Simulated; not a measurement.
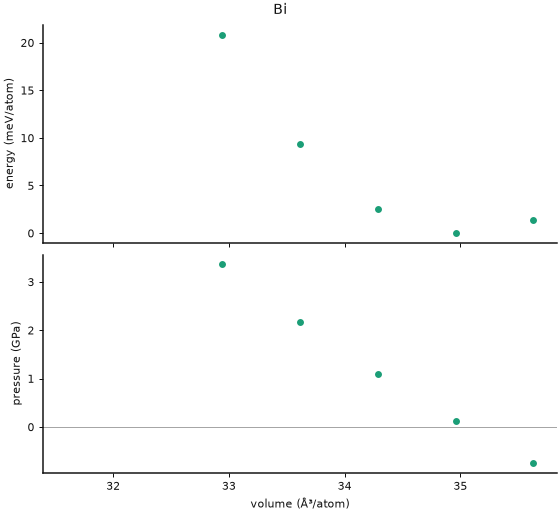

The picture above shows the energy and pressure against volume for Bi, space group P2/m (No. 10).

Structure:
```yaml
crystal:
  lattice:
    - [3.23838, 0.00000, 0.00000]
    - [0.00000, 3.22164, 0.00000]
    - [-0.08045, 0.00000, 6.44389]
  atoms:
    - { symbol: Bi, position: [0.54425, 0.00000, 0.74958] }
    - { symbol: Bi, position: [0.45575, 0.00000, 0.25042] }
```

How it was computed, with an electronic-structure code: all-electron LAPW DFT, no spin polarisation; energies at scaled volumes of the given cell, shape and fractions fixed, counted from the fit's minimum, third-order Birch-Murnaghan fit. Level: PBE.

- k mesh: 8×8×4
- occupations: Fermi–Dirac
- smearing width: 0.05 eV
- potentials: all electron LAPW, scalar relativistic
- program settings: basis error eV/atom 0.0005

The points at volume 31.60 Å³/atom and 32.27 Å³/atom are left out of the plot. What values does the calculation give there?

| volume (Å³/atom) | energy (meV/atom) | pressure (GPa) |
| --- | --- | --- |
| 31.60 | 60.49 | 6.19 |
| 32.27 | 37.70 | 4.70 |

Note: spin-orbit coupling left out, heavy elements; shape and atomic fractions are frozen while scaling, which makes layered, chain and framework solids too stiff.

Run time: the PBE equation of state behind this (2 atoms in its input) needed 10 min of wall time on one thread of Intel Xeon at 2.5 GHz (Skylake/Cascade Lake). The host was shared, so the time is rough. The program was a development build.
